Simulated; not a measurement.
# Single-point calculation of MnPbPF (part 1 of 2)

- system: MnPbPF (P4/nmm, 8 atoms in the cell)
- method: DFT, PBE, plane waves, PAW, spin-polarised

The structure derives from an entry of the Crystallography Open Database. Figures and captions count atoms from 1; the log counts them from 0 in places.

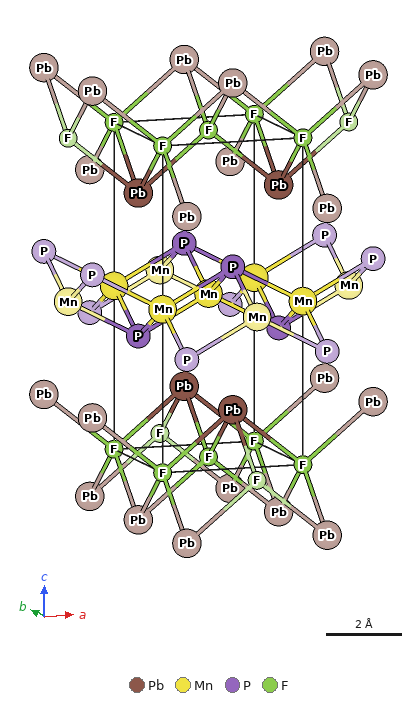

*The input geometry (ball-and-stick view of the cell of the calculation, seen slightly off an axis; neighbours outside the cell are drawn fainter). An atom can appear more than once, as a periodic image.*

Near neighbours in the periodic cell (some may lie outside the picture): Pb has 4 F at 2.55 Å; Mn has 4 P at 2.25 Å; P has 4 Mn at 2.25 Å; F has 4 Pb at 2.55 Å.

### Input file
```yaml
crystal:
  lattice:
    - [3.9742935916, 0.0, 0.0]
    - [0.0, 3.9742935916, 0.0]
    - [0.0, 0.0, 8.8721593246]
  atoms:
    - { symbol: Pb, position: [0.5, 0.0, 0.1801227452] }
    - { symbol: Pb, position: [0.0, 0.5, 0.8198772548] }
    - { symbol: Mn, position: [0.0, 0.0, 0.5], spin: -1.44 }
    - { symbol: Mn, position: [0.5, 0.5, 0.5], spin: -1.44 }
    - { symbol: P, position: [0.0, 0.5, 0.3822549884] }
    - { symbol: P, position: [0.5, 0.0, 0.6177450116] }
    - { symbol: F, position: [0.0, 0.0, 0.0] }
    - { symbol: F, position: [0.5, 0.5, 0.0] }
basis:
  ecutwfc: "550 eV"
kpoints:
  mp_grid: { grid: [8, 8, 4] }
hamiltonian:
  xc: pbe
scf:
  occupations: { method: gaussian, width: 0.05 }
  lower_state_search: standard
output:
  forces: true
  eigenvalues: true
  stress: true
magnetization:
  spin_polarized: true
```

Run on 8 threads of Arm Neoverse V2, 24 GiB of memory available, shared host.

Launched with:
```bash
dft run input.yaml --threads 8 --pin off --max-ram 14336MiB --backend cpu --events-out ev --progress --plain --runs-dir out
```

### Output
```
Engine: dft, aarch64-unknown-linux-gnu
Pseudopotentials: kind: paw
Pseudopotential: Pb, paw, valence charge 14, recommended cutoff 420 eV (normal), Pb.paw
Pseudopotential: Mn, paw, valence charge 15, recommended cutoff 420 eV (normal), Mn.paw
Pseudopotential: P, paw, valence charge 5, recommended cutoff 420 eV (normal), P.paw
Pseudopotential: F, paw, valence charge 7, recommended cutoff 420 eV (normal), F.paw
Functional definition: PBE
  parameter kappa = 0.804
  parameter beta = 0.06672455060314922
  exchange = pbe_x(kappa = kappa, mu = beta*pi^2/3)
  correlation = pbe_c(beta = beta)
Crystal: 8 atoms, lattice volume = 140.136 Å³
Basis set: ecut = 550 eV, 4089 PW (Γ), exchange–correlation on 64×64×144 points (8 copies of the dense FFT grid, shifted against one another)
Bands: 51, of which v1, the nominal top of the filled ones, is band 41 counted from 1 (40 counted from 0)
Symmetry: 16 space group operations
Space group: P4/nmm (ITA 129), of the structure as read, at distance tolerance 5.2e-5 Å
Magnetic group: BNS 129.411 (UNI 1071), of the structure as read, at distance tolerance 5.2e-5 Å
k-points: 45 of 256
Non-local potential: Pb, projectors of the file, l = 0: 2, l = 1: 2, l = 2: 2, l = 3: 2
Non-local potential: Mn, projectors of the file, l = 0: 3, l = 1: 2, l = 2: 3, l = 3: 1
Non-local potential: P, projectors of the file, l = 0: 2, l = 1: 2, l = 2: 2
Non-local potential: F, projectors of the file, l = 0: 2, l = 1: 2, l = 2: 1
PAW form: soft (Blöchl's): semilocal exchange-correlation on the pseudo side does not see the compensation charge
PAW one-centre angular grid: Pb, 590 points (default); XC on 64 Gauss nodes
PAW one-centre angular grid: Mn, 590 points (default); XC on 64 Gauss nodes
PAW one-centre angular grid: P, 110 points (default); XC on 64 Gauss nodes
PAW one-centre angular grid: F, 110 points (default); XC on 64 Gauss nodes
Initial density: superposition of atomic densities (chi_scale 0.1, normalization cell, long waves of neutral atoms (reshape's long-wave potential 6.66 eV rms, cloud 1.96 Å wide))
Starting moments: Σ|m| = 2.88 μB on 2 of 8 sites
Initial wavefunctions: pseudopotential atomic-orbital guess
Functional: x = pbe(κ = 0.804, μ = 0.2195149727645171), c = pbe(β = 0.06672455060314922)
SCF iter   1: F=—  HF=-34751.330567 eV  |F-HF|=—  |Δ(HF+E_count)|=         —  Δρ=2.34e-1 (↑2.34e-1 ↓2.26e-1)  dr2=7.55e2  dr2_m=1.87e-1  M=-2.055 μB ∫|m|=2.262 μB  β_m=0.30  ethr=3.10e-3  ⟨swp⟩=9.6  Hψ=22356  notcnv=0  defer=3
Mixer restart at iter 1: flushing history
preconditioner: auto → Kerker (q_TF=auto, 2.495 Å⁻¹)  [metal: Δε(μ)=0.024 eV  Ē_g=10.912 eV  σ=0.050 eV  W_gap=0.25  n_scr=38 (ndim 8)  ℏωp=25.5 eV  f_vac=0.040  D(μ)=4.97/eV (n_scr^D=38)]
spin=Collinear: Kerker preconditioning applied to the charge; magnetization (m = ρ↑ − ρ↓) channel mixes plain (no charge-response kernel on spin).
SCF iter   2: F=—  HF=-34750.471700 eV  |F-HF|=—  |Δ(HF+E_count)|=   8.59e-1  Δρ=7.68e-2 (↑7.36e-2 ↓7.68e-2)  dr2=3.20e1  dr2_m=1.53e0  M=-0.950 μB ∫|m|=1.197 μB  β_m=0.28  ethr=3.10e-3  ⟨swp⟩=4.7  Hψ=14927  notcnv=0  defer=369
SCF iter   3: F=—  HF=-34745.909003 eV  |F-HF|=—  |Δ(HF+E_count)|=    4.56e0  Δρ=4.49e-2 (↑4.49e-2 ↓3.86e-2)  dr2=2.21e1  dr2_m=7.57e-1  M=-0.993 μB ∫|m|=1.227 μB  β_m=0.47  ethr=3.10e-3  ⟨swp⟩=2.5  Hψ=8860  notcnv=0  defer=406
SCF iter   4: F=—  HF=-34743.488810 eV  |F-HF|=—  |Δ(HF+E_count)|=    2.42e0  Δρ=4.56e-2 (↑4.45e-2 ↓4.56e-2)  dr2=2.32e1  dr2_m=1.41e-2  M=-1.118 μB ∫|m|=1.307 μB  β_m=0.65  ethr=3.10e-3  ⟨swp⟩=4.1  Hψ=10652  notcnv=0  defer=381
SCF iter   5: F=—  HF=-34742.041694 eV  |F-HF|=—  |Δ(HF+E_count)|=    1.45e0  Δρ=3.32e-2 (↑1.95e-2 ↓3.32e-2)  dr2=6.96e0  dr2_m=6.24e-1  M=-1.967 μB ∫|m|=2.140 μB  β_m=0.64  ethr=3.10e-3  ⟨swp⟩=3.4  Hψ=9139  notcnv=0  defer=382
SCF iter   6: F=—  HF=-34741.729525 eV  |F-HF|=—  |Δ(HF+E_count)|=   3.12e-1  Δρ=2.54e-2 (↑2.54e-2 ↓2.27e-2)  dr2=5.37e0  dr2_m=3.54e-1  M=-2.211 μB ∫|m|=2.439 μB  β_m=0.17  ethr=3.10e-3  ⟨swp⟩=3.0  Hψ=5891  notcnv=0  defer=377
SCF iter   7: F=—  HF=-34741.682260 eV  |F-HF|=—  |Δ(HF+E_count)|=   4.73e-2  Δρ=2.26e-2 (↑1.98e-2 ↓2.26e-2)  dr2=5.15e0  dr2_m=3.66e-2  M=-2.362 μB ∫|m|=2.705 μB  β_m=0.50  ethr=3.10e-3  ⟨swp⟩=2.1  Hψ=5577  notcnv=0  defer=375
SCF iter   8: F=—  HF=-34741.008503 eV  |F-HF|=—  |Δ(HF+E_count)|=   6.74e-1  Δρ=1.50e-2 (↑1.50e-2 ↓1.20e-2)  dr2=7.44e-1  dr2_m=1.79e-1  M=-2.475 μB ∫|m|=3.050 μB  β_m=0.65  ethr=3.10e-3  ⟨swp⟩=3.7  Hψ=7128  notcnv=0  defer=357
SCF iter   9: F=—  HF=-34741.034993 eV  |F-HF|=—  |Δ(HF+E_count)|=   2.65e-2  Δρ=8.55e-3 (↑8.55e-3 ↓7.88e-3)  dr2=8.39e-1  dr2_m=2.18e-2  M=-2.444 μB ∫|m|=2.971 μB  β_m=0.79  ethr=9.08e-4  ⟨swp⟩=2.2  Hψ=5656  notcnv=0  defer=350
SCF iter  10: F=—  HF=-34740.907712 eV  |F-HF|=—  |Δ(HF+E_count)|=   1.27e-1  Δρ=7.12e-3 (↑7.12e-3 ↓4.18e-3)  dr2=3.30e-1  dr2_m=8.93e-3  M=-2.457 μB ∫|m|=3.027 μB  β_m=0.90  ethr=9.08e-4  ⟨swp⟩=2.6  Hψ=5825  notcnv=0  defer=359
SCF iter  11: F=—  HF=-34740.881628 eV  |F-HF|=—  |Δ(HF+E_count)|=   2.61e-2  Δρ=6.87e-3 (↑6.87e-3 ↓4.20e-3)  dr2=6.31e-2  dr2_m=3.62e-2  M=-2.471 μB ∫|m|=3.052 μB  β_m=0.95  ethr=4.03e-4  ⟨swp⟩=3.6  Hψ=6563  notcnv=0  defer=348
SCF iter  12: F=—  HF=-34740.878386 eV  |F-HF|=—  |Δ(HF+E_count)|=   3.24e-3  Δρ=3.23e-3 (↑3.12e-3 ↓3.23e-3)  dr2=9.65e-3  dr2_m=1.18e-2  M=-2.465 μB ∫|m|=3.032 μB  β_m=0.97  ethr=7.70e-5  ⟨swp⟩=3.0  Hψ=6072  notcnv=0  defer=348
SCF iter  13: F=—  HF=-34740.875962 eV  |F-HF|=—  |Δ(HF+E_count)|=   2.42e-3  Δρ=5.18e-4 (↑5.18e-4 ↓2.61e-4)  dr2=3.43e-4  dr2_m=1.50e-4  M=-2.455 μB ∫|m|=3.001 μB  β_m=0.97  ethr=1.18e-5  ⟨swp⟩=2.3  Hψ=6768  notcnv=0  defer=347
SCF iter  14: F=—  HF=-34740.876066 eV  |F-HF|=—  |Δ(HF+E_count)|=   1.04e-4  Δρ=1.99e-4 (↑1.82e-4 ↓1.99e-4)  dr2=1.92e-4  dr2_m=3.11e-7  M=-2.455 μB ∫|m|=3.004 μB  β_m=0.98  ethr=4.19e-7  ⟨swp⟩=2.6  Hψ=8741  notcnv=0  defer=339
SCF iter  15: F=—  HF=-34740.876078 eV  |F-HF|=—  |Δ(HF+E_count)|=   1.23e-5  Δρ=9.07e-5 (↑9.07e-5 ↓8.45e-5)  dr2=4.84e-5  dr2_m=1.27e-7  M=-2.456 μB ∫|m|=3.004 μB  β_m=0.88  ethr=2.34e-7  ⟨swp⟩=2.0  Hψ=8036  notcnv=0  defer=339
SCF iter  16: F=—  HF=-34740.876019 eV  |F-HF|=—  |Δ(HF+E_count)|=   5.86e-5  Δρ=5.55e-5 (↑5.55e-5 ↓5.06e-5)  dr2=1.96e-5  dr2_m=2.48e-8  M=-2.455 μB ∫|m|=3.004 μB  β_m=0.94  ethr=5.90e-8  ⟨swp⟩=2.0  Hψ=5790  notcnv=0  defer=339
SCF iter  17: F=—  HF=-34740.876022 eV  |F-HF|=—  |Δ(HF+E_count)|=   2.33e-6  Δρ=2.56e-5 (↑1.77e-5 ↓2.56e-5)  dr2=2.88e-6  dr2_m=2.45e-8  M=-2.455 μB ∫|m|=3.004 μB  β_m=0.86  ethr=2.39e-8  ⟨swp⟩=2.0  Hψ=5803  notcnv=0  defer=339
SCF iter  18: F=—  HF=-34740.876022 eV  |F-HF|=—  |Δ(HF+E_count)|=   1.64e-8  Δρ=2.98e-6 (↑2.98e-6 ↓1.94e-6)  dr2=2.34e-8  dr2_m=4.49e-9  M=-2.455 μB ∫|m|=3.004 μB  β_m=0.93  ethr=3.51e-9  ⟨swp⟩=2.1  Hψ=6225  notcnv=0  defer=339
SCF iter  19: F=-34740.876022 eV  HF=-34740.876022 eV  |F-HF|=3.88e-8  |Δ(HF+E_count)|=   3.26e-8  Δρ=3.06e-6 (↑3.06e-6 ↓2.45e-6)  dr2=4.26e-8  dr2_m=2.23e-10  M=-2.455 μB ∫|m|=3.004 μB  ethr=2.85e-11  ⟨swp⟩=13.1  Hψ=26616  notcnv=0
SCF 1 converged in 19 iterations: F = -34740.876022 eV  dr2 = 4.26e-8
  greatest PAW one-centre occupation: 1.000 electrons in one spin orbital (limit 2), on the Mn atom at site 3 (counted from 0), in its partial waves of l = 1
Starting moments: Σ|m| = 10 μB on 2 of 8 sites
```

Timing: the run behind this (8 atoms in its input) took 27 s (wall time) on 8 threads of Arm Neoverse V2. The machine was shared with other jobs. The program was a development build.
